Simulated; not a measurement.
# How Au (Gold, Fm-3m) expands on warming

Aim: the lattice, expansion, heat capacity and bulk modulus of Au (Gold) as it warms.

What experiment has found for this phase:
- volume expansion coefficient 42.8 1e-6/K near room temperature (given in “The thermal expansion of gold: point defect concentrations and pre-melting in a face-centred cubic metal”, 2018, pmc:5884389)

Main program and level: unnamed code; DFT PBEsol, scalar-relativistic, plane waves, PAW.

The database entry behind the starting cell differs from later determinations by our own check (0.1 to 0.3 % short, probably kX units), so it need not match the best structure at ambient conditions.

## (1) The structure

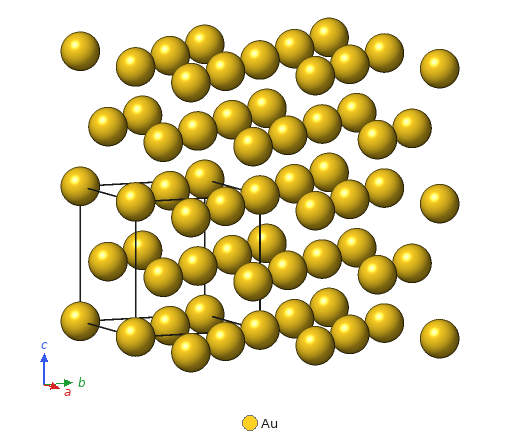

Start, viewed slightly off an axis; gold yellow. 2×2×2 cells are drawn. This picture shows the conventional cell, with its axes. Some periodic images of atoms are drawn too.

Coordinates:

```cif
data_structure
_symmetry_space_group_name_H-M 'P 1'
_symmetry_Int_Tables_number 1
_cell_length_a 2.8779
_cell_length_b 2.8779
_cell_length_c 2.8779
_cell_angle_alpha 60.000
_cell_angle_beta 60.000
_cell_angle_gamma 60.000
_cell_volume 16.85
loop_
_atom_site_label
_atom_site_type_symbol
_atom_site_fract_x
_atom_site_fract_y
_atom_site_fract_z
_atom_site_occupancy
Au1 Au 0.00000 0.00000 0.00000 1
```

## (2) A first coarse run

A cheap single point shows whether the cell is a metal or an insulator and how far it is from rest; that sets the k-mesh and the occupations of what follows.

The input, input.yaml:

```yaml
crystal:
  lattice:
    - [0.0, 2.035, 2.035]
    - [2.035, 0.0, 2.035]
    - [2.035, 2.035, 0.0]
  atoms:
    - { symbol: Au, position: [0.0, 0.0, 0.0] }
kpoints:
  mp_grid: { grid: [8, 8, 8] }
hamiltonian:
  xc: pbesol
scf:
  occupations: { method: gaussian, width: 0.1 }
output:
  forces: true
  stress: true
  eigenvalues: true
```

On the command line:

```bash
> dft run input.yaml --threads 4 --pin off --max-ram 8192MiB --backend cpu --events-out ev --progress --plain --runs-dir out
```

Numbers of over 12 decimals in the logs are rounded to 6 here.

The log of the run:

```text
Engine: dft, aarch64-unknown-linux-gnu
Pseudopotentials: kind: paw
Pseudopotential: Au, paw, valence charge 19, recommended cutoff 420 eV (normal), Au.paw
Functional definition: PBEsol
  exchange = pbesol_x
  correlation = pbesol_c
Crystal: 1 atoms, lattice volume = 16.855 Å³
Basis set: ecut = 420 eV, 331 PW (Γ), exchange–correlation on 40×40×40 points (8 copies of the dense FFT grid, shifted against one another)
Bands: 14, of which v1, the nominal top of the filled ones, is band 10 counted from 1 (9 counted from 0)
Symmetry: 48 space group operations
Space group: Fm-3m (ITA 225), of the structure as read, at distance tolerance 2.6e-5 Å
k-points: 29 of 512
Non-local potential: Au, projectors of the file, l = 0: 3, l = 1: 2, l = 2: 2, l = 3: 1
PAW form: soft (Blöchl's): semilocal exchange-correlation on the pseudo side does not see the compensation charge
PAW frozen core: Au, regenerated for the run's functional, and the local potential with it (the file was generated under x = pbe(κ = 0.804, μ = 0.219515), c = pbe(β = 0.066725))
PAW one-centre angular grid: Au, 590 points (default); XC on 64 Gauss nodes
Initial density: superposition of atomic densities (neutral atoms: chi_scale 0, normalization atom), corrected by the library's trained network
Initial wavefunctions: pseudopotential atomic-orbital guess
Functional: x = pbesol(κ = 0.804, μ = 0.123457), c = pbesol(β = 0.046)
SCF iter   1: F=—  HF=-13007.060177 eV  |F-HF|=—  |Δ(HF+E_count)|=         —  Δρ=5.62e-3  dr2=4.55e-3  ethr=1.77e-3  ⟨swp⟩=4.7  Hψ=2042  notcnv=0
preconditioner: auto → none  [insulator: Δε(μ)=0.250 eV  Ē_g=16.097 eV  σ=0.100 eV  W_gap=0.84  n_scr=8 (ndim 8)  ℏωp=30.0 eV  f_vac=0.000  D(μ)=0.64/eV (n_scr^D=0)  ε∞_Penn≈4.5]
SCF iter   2: F=—  HF=-13007.058989 eV  |F-HF|=—  |Δ(HF+E_count)|=   1.19e-3  Δρ=1.94e-3  dr2=2.83e-4  ethr=2.39e-5  ⟨swp⟩=2.3  Hψ=775  notcnv=0
SCF iter   3: F=—  HF=-13007.058914 eV  |F-HF|=—  |Δ(HF+E_count)|=   7.52e-5  Δρ=8.57e-4  dr2=2.48e-5  ethr=1.49e-6  ⟨swp⟩=2.3  Hψ=608  notcnv=0
SCF iter   4: F=—  HF=-13007.058923 eV  |F-HF|=—  |Δ(HF+E_count)|=   9.12e-6  Δρ=7.26e-5  dr2=1.26e-7  ethr=1.30e-7  ⟨swp⟩=3.0  Hψ=585  notcnv=0
iter 5 did not close the SCF: its close was put off for the readings that it lacked (scf_convergence_deferred on its scf_iter line)
SCF iter   5: F=-13007.058923 eV  HF=-13007.058923 eV  |F-HF|=1.23e-9  |Δ(HF+E_count)|=   2.86e-7  Δρ=7.17e-6  dr2=1.30e-9  ethr=6.65e-10  ⟨swp⟩=2.3  Hψ=534  notcnv=0
SCF iter   6: F=-13007.058923 eV  HF=-13007.058923 eV  |F-HF|=0.00e0  |Δ(HF+E_count)|=   1.63e-9  Δρ=6.97e-7  dr2=1.14e-11  ethr=6.85e-12  ⟨swp⟩=2.0  Hψ=1320  notcnv=0
SCF 1 converged in 6 iterations: F = -13007.058923 eV  dr2 = 1.14e-11
  greatest PAW one-centre occupation: 1.001 electrons in one spin orbital (limit 2), on the Au atom at site 0 (counted from 0), in its partial waves of l = 0
SCF converged after 6 iterations
Free energy (F): -13007.058923 eV
Harris-Foulkes:  -13007.058923 eV  (|F-HF|=0.00e0)
Internal energy: -13007.055748 eV  (E = F + TS)
E sigma→0 (E₀):  -13007.057335 eV
Entropy (-TS):   -0.003176 eV (-3.176 meV/atom)
Fermi energy:    20.716389 eV
--- Per-component energies (eV) ---
  E_band       = -205.151210
  E_kinetic    = 605.058262
  E_local      = -1689.884828  (includes V_loc(G=0)·N_el)
  E_nonlocal   = 77.653171
  E_hartree    = 720.255192
  E_xc         = -226.761993
  E_vxc        = -274.848051  (∫ρ·V_xc dr)
  E_paw        = -9565.755250  (= ΣΔE_a)
  E_vpaw       = -363.641529  (= ΣTr[D̂ρ^β])
  E_aug_tail   = 0.001451  (compensation charges beyond the density's cutoff)
  E_ewald      = -2927.931232
  E_core_change = 0.309479  (= ΣΔE_core)
  E_smearing   = -0.003176  (= −TS)
  E_closure    = -0.000000  (closes the sum)
  Σ components = -13007.058923   (vs F -13007.058923, Δ=0.00e0)
--- Forces (eV/Å), atoms counted from 1 ---
  atom   1  Au     0.00000000     0.00000000     0.00000000
  max |Σ_I F_I| component: 7.19e-32 eV/Å
--- Stress (GPa, compression-positive) ---
        2.735410      -0.000000       0.000000
        0.000000       2.735410       0.000000
        0.000000      -0.000000       2.735410
  P = ⅓ Tr σ = 2.7354 GPa (27.354 kbar)
--- Band table (eV; the first three rows and the last of 29) ---
  k-point 0: bands = [... 6 lower, 16.0241, 16.0241, 17.5912, 17.5912, 35.1556, 39.2165, 39.2165, 39.2165]
  k-point 1: bands = [... 6 lower, 16.1927, 16.1927, 17.5300, 17.5300, 35.6475, 36.6712, 39.8516, 39.8516]
  k-point 2: bands = [... 6 lower, 16.3116, 16.3116, 17.7565, 17.7565, 31.9601, 36.2522, 40.7618, 40.7618]
  k-point 28: bands = [... 6 lower, 15.5303, 17.4227, 19.1562, 25.5125, 27.0582, 27.0582, 30.2266, 43.3144]
```

The job ended after 0.31 s (4 threads of Arm Neoverse V2, shared host; peak memory 0.26 GiB).

In the SCF lines HF is the Harris–Foulkes energy and dr2 the Hartree energy of the density residual, in eV; the loop may stop once dr2 is under the threshold and the program's other checks hold. Hψ counts applications of the Hamiltonian.

This step gave:

* pressure: 2.735 GPa
* volume per atom: 16.85 Å³
* gap on the k-mesh: 0 eV

The start is under 2.7 GPa at this level and looks like a metal on this mesh.

## (3) Relaxation

The vibrations must be taken about the equilibrium of this functional, not about the starting cell, so the structure is relaxed.

input.yaml, the sections that differ from step 2:

```yaml
kpoints:
  mp_grid: { grid: [18, 18, 18] }
relax:
  adjacent_minimum: "off"
  f_tol: 0.005
  max_steps: 80
  cell: { stress_tol: 0.05 }
# crystal, hamiltonian, scf, output: as in step 2
```

The log of the run:

```text
[...]
Crystal: 1 atoms, lattice volume = 16.855 Å³
Basis set: ecut = 420 eV, 331 PW (Γ), exchange–correlation on 40×40×40 points (8 copies of the dense FFT grid, shifted against one another)
Bands: 14, of which v1, the nominal top of the filled ones, is band 10 counted from 1 (9 counted from 0)
Symmetry: 48 space group operations
[...]
k-points: 195 of 5832
[...]
SCF iter   1: F=—  HF=-13007.101267 eV  |F-HF|=—  |Δ(HF+E_count)|=         —  Δρ=6.09e-3  dr2=5.67e-3  ethr=1.77e-3  ⟨swp⟩=4.7  Hψ=13709  notcnv=0
[...]
SCF iter   6: F=-13007.099657 eV  HF=-13007.099657 eV  |F-HF|=6.55e-11  |Δ(HF+E_count)|=  6.53e-10  Δρ=7.45e-7  dr2=7.99e-11  ethr=1.81e-11  ⟨swp⟩=2.9  Hψ=8926  notcnv=0
SCF 1 converged in 6 iterations: F = -13007.099657 eV  dr2 = 7.99e-11
[...]
relax step   1: F+E_penalty+E_count = -13007.09965658 eV  Δ(F+E_penalty+E_count) = +0.000e0 eV  max|allowed force component| = 0.000e0 eV/Å  Δτ_max = 0.0000 Å  P = +1.815 GPa  Ω = 16.855 Å³  (6 SCF iters, dr2 threshold 1.00e-7 eV, accepted)
Crystal: 1 atoms, lattice volume = 17.342 Å³
[...]
iter 1 solved again at ethr=2.90e-6 eV; its pass at ethr=3.10e-3 eV (dr2=5.50e-4 eV) is discarded
[...]
SCF iter   5: F=-13007.097399 eV  HF=-13007.097399 eV  |F-HF|=8.80e-10  |Δ(HF+E_count)|=   4.67e-8  Δρ=1.31e-5  dr2=1.11e-8  ethr=5.26e-10  ⟨swp⟩=4.1  Hψ=8794  notcnv=0
SCF 2 converged in 5 iterations: F = -13007.097399 eV  dr2 = 1.11e-8
relax step   2: F+E_penalty+E_count = -13007.09739879 eV  Δ(F+E_penalty+E_count) = +2.258e-3 eV  max|allowed force component| = 0.000e0 eV/Å  Δτ_max = 0.0000 Å  P = -3.052 GPa  Ω = 17.342 Å³  energy of the carried Pulay correction = -1.417e-4 eV  (5 SCF iters, dr2 threshold 1.00e-7 eV, rejected (line search))
Crystal: 1 atoms, lattice volume = 17.033 Å³
[...]
SCF iter   7: F=-13007.100561 eV  HF=-13007.100561 eV  |F-HF|=1.82e-12  |Δ(HF+E_count)|=  1.82e-12  Δρ=1.86e-8  dr2=3.78e-14  ethr=1.00e-12  ⟨swp⟩=4.5  Hψ=9279  notcnv=0
SCF 3 converged in 7 iterations: F = -13007.100561 eV  dr2 = 3.78e-14
relax step   3: F+E_penalty+E_count = -13007.10056117 eV  Δ(F+E_penalty+E_count) = -9.046e-4 eV  max|allowed force component| = 0.000e0 eV/Å  Δτ_max = 0.0000 Å  P = -0.076 GPa  Ω = 17.033 Å³  energy of the carried Pulay correction = -5.236e-5 eV  (7 SCF iters, accepted)
[...]
relax step   4: F+E_penalty+E_count = -13007.10056510 eV  Δ(F+E_penalty+E_count) = -3.929e-6 eV  max|allowed force component| = 0.000e0 eV/Å  Δτ_max = 0.0000 Å  P = +0.001 GPa  Ω = 17.026 Å³  energy of the carried Pulay correction = -5.018e-5 eV  (2 SCF iters, dr2 threshold 1.44e-8 eV, accepted)
[...]
SCF iter   4: F=-13007.100617 eV  HF=-13007.100617 eV  |F-HF|=1.82e-12  |Δ(HF+E_count)|=  2.04e-10  Δρ=2.12e-7  dr2=3.39e-12  ethr=1.00e-12  ⟨swp⟩=4.3  Hψ=12086  notcnv=0
SCF 5 converged in 4 iterations: F = -13007.100617 eV  dr2 = 3.39e-12
relax step   5: F+E_penalty+E_count = -13007.10061661 eV  Δ(F+E_penalty+E_count) = -5.151e-5 eV  max|allowed force component| = 0.000e0 eV/Å  Δτ_max = 0.0000 Å  P = -0.002 GPa  Ω = 17.026 Å³  stress off target by 2.12e-3 GPa  SCF on the basis re-selected at this cell (its energy is not comparable with the rows above)  (4 SCF iters)
basis re-selected at this cell: Δ(F+E_penalty+E_count) = -5.151e-5 eV, ΔP = -0.003 GPa vs the last step (what re-selecting the basis moved, of the pressure what is left beyond the Pulay correction that the steps carried, after the strain that the cell walked since its last selection, with what the two solves' SCF thresholds leave and, on support functions, any second-order correction that the steps lacked; it is no measure of the basis error at this ecutwfc). This SCF's stress stands 2.12e-3 GPa from its target on what of the cell is left free (relax.cell.stress_tol is 5.00e-2 GPa) and its largest allowed force component is 0.00e0 eV/Å (relax.f_tol is 5.00e-3 eV/Å): [rest of the remark cut]
SCF converged after 4 iterations
Free energy (F): -13007.100617 eV
[...]
Internal energy: -13007.099177 eV  (E = F + TS)
E sigma→0 (E₀):  -13007.099897 eV
Entropy (-TS):   -0.001439 eV (-1.439 meV/atom)
Fermi energy:    20.450518 eV
[...]
--- Stress (GPa, compression-positive) ---
       -0.002116      -0.000000      -0.000000
       -0.000000      -0.002116       0.000000
        0.000000       0.000000      -0.002116
  P = ⅓ Tr σ = -0.0021 GPa (-0.021 kbar)
--- Band table (eV; the first three rows and the last of 195) ---
  k-point 0: bands = [... 6 lower, 15.7914, 15.7914, 17.3297, 17.3297, 34.8891, 38.8917, 38.8917, 38.8917]
  k-point 1: bands = [... 6 lower, 15.8292, 15.8292, 17.3122, 17.3122, 35.0183, 38.1855, 39.0212, 39.0212]
  k-point 2: bands = [... 6 lower, 15.9280, 15.9280, 17.2764, 17.2764, 35.3151, 36.7210, 39.3881, 39.3881]
  k-point 194: bands = [... 6 lower, 15.6750, 17.2263, 18.8665, 25.1980, 26.0445, 27.4089, 29.8873, 42.3385]
--- Relaxed structure (4 steps of the walk, 3 accepted, 1 SCFs on fresh bases) ---
  F+E_penalty+E_count = -13007.10061661 eV   max|allowed force component| = 0.000e0 eV/Å   (the final SCF, on the basis selected at the relaxed cell)
  cell:  # Å, volume = 17.0259 Å³
    - [0, 2.041861, 2.041861]
    - [2.041861, 0, 2.041861]
    - [2.041861, 2.041861, 0]
  atoms:
    - { symbol: Au, position: [0.0, 0.0, 0.0] }
```

Wall time 3 s (4 threads); peak memory 0.33 GiB.

Relaxation path:

```
step  energy less that of the first step (eV)  largest force component (eV/Å)  pressure (GPa)  volume (Å³)
   1                                   0.0000                          0.0000            1.82        16.85
   2                                   0.0023                          0.0000           -3.05        17.34
   3                                  -0.0009                          0.0000           -0.08        17.03
   4                                  -0.0009                          0.0000            0.00        17.03
  5*                                  -0.0010                          0.0000            0.00        17.03
```

Relaxation steps marked * repeat the geometry before them on a plane-wave basis chosen anew for their cell, so energy and pressure can jump there. Relaxation step 2 was tried and not accepted.

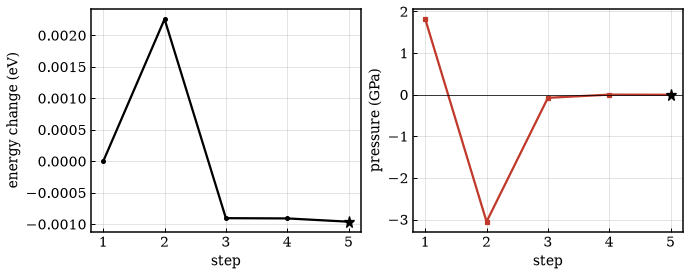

Energy and pressure along the relaxation. Stars mark steps on a basis chosen anew.

```
conventional cell, symmetrised  before  after  change
                         a (Å)   4.070  4.084  +0.3 %
                         b (Å)   4.070  4.084  +0.3 %
                         c (Å)   4.070  4.084  +0.3 %
              volume (Å³/atom)   16.85  17.03  +1.0 %
```

Final coordinates:

```xyz
1
Lattice="0.0000 2.0419 2.0419 2.0419 0.0000 2.0419 2.0419 2.0419 0.0000" Properties=species:S:1:pos:R:3 pbc="T T T"
Au    0.0000    0.0000    0.0000
```

This step gave:

```
pressure        : -0.002116 GPa
volume per atom : 17.03 Å³
```

The relaxation ends with a pressure of 0.00 GPa.

## (4) Relaxing to small residual forces and stress

The relaxation is repeated with tighter thresholds on force and stress, since phonons are sensitive to what is left; a change of mesh or smearing in the input moves the cell too.

The input, input.yaml:

```yaml
crystal:
  lattice:
    - [0.0, 2.0418614719, 2.0418614719]
    - [2.0418614719, 0.0, 2.0418614719]
    - [2.0418614719, 2.0418614719, 0.0]
  atoms:
    - { symbol: Au, position: [0.0, 0.0, 0.0] }
kpoints:
  mp_grid: { grid: [20, 20, 20] }
hamiltonian:
  xc: pbesol
scf:
  occupations: { method: methfessel_paxton, width: 0.2 }
output:
  forces: true
  stress: true
  eigenvalues: true
relax:
  adjacent_minimum: "off"
  f_tol: 0.001
  max_steps: 60
  cell: { stress_tol: 0.01 }
```

The log of the run:

```text
[...]
Crystal: 1 atoms, lattice volume = 17.026 Å³
Basis set: ecut = 420 eV, 331 PW (Γ), exchange–correlation on 40×40×40 points (8 copies of the dense FFT grid, shifted against one another)
Bands: 14, of which v1, the nominal top of the filled ones, is band 10 counted from 1 (9 counted from 0)
Symmetry: 48 space group operations
[...]
k-points: 256 of 8000
[...]
k-point 2: bands = [... 6 lower, 15.9091, 15.9091, 17.2873, 17.2873, 35.2636, 37.0376, 39.3047, 39.3047]
  k-point 255: bands = [... 6 lower, 15.3131, 17.1721, 18.8714, 25.1786, 26.7452, 26.7452, 29.8828, 42.9579]
--- Relaxed structure (3 steps of the walk, 2 accepted, 1 SCFs on fresh bases) ---
[...]
cell:  # Å, volume = 17.0226 Å³
    - [0, 2.041730, 2.041730]
    - [2.041730, 0.0, 2.041730]
    - [2.041730, 2.041730, 0]
  atoms:
    - { symbol: Au, position: [0.0, 0.0, 0.0] }
[key lines of the parts left out:]
SCF converged after 2 iterations
Free energy (F): -13007.099826 eV
Fermi energy:    20.447540 eV
P = ⅓ Tr σ = -0.0000 GPa (-0.000 kbar)
```

Elapsed: 3 s, on 4 threads; peak memory 0.35 GiB.

Little changed from the start: no atom moved by 0.005 Å and no cell edge by 0.1 %.

Numbers from this step:

- pressure: -4.83e-5 GPa
- volume per atom: 17.02 Å³

The residual pressure is -4.8e-5 GPa, small enough for phonons.

[end of part 1 of 5]

[Logs are printed without paths, hosts, clocks, repeated set-up lines and the standing remarks that a program may print on its own settings, such as how far it seeks lower states.]

[Hosts, paths, dates, database ids (printed as entryN), source tags and the programs' standing remarks are cut or masked in the printed files.]

[A step with changed settings may run another functional than the one named; its input shows which.]
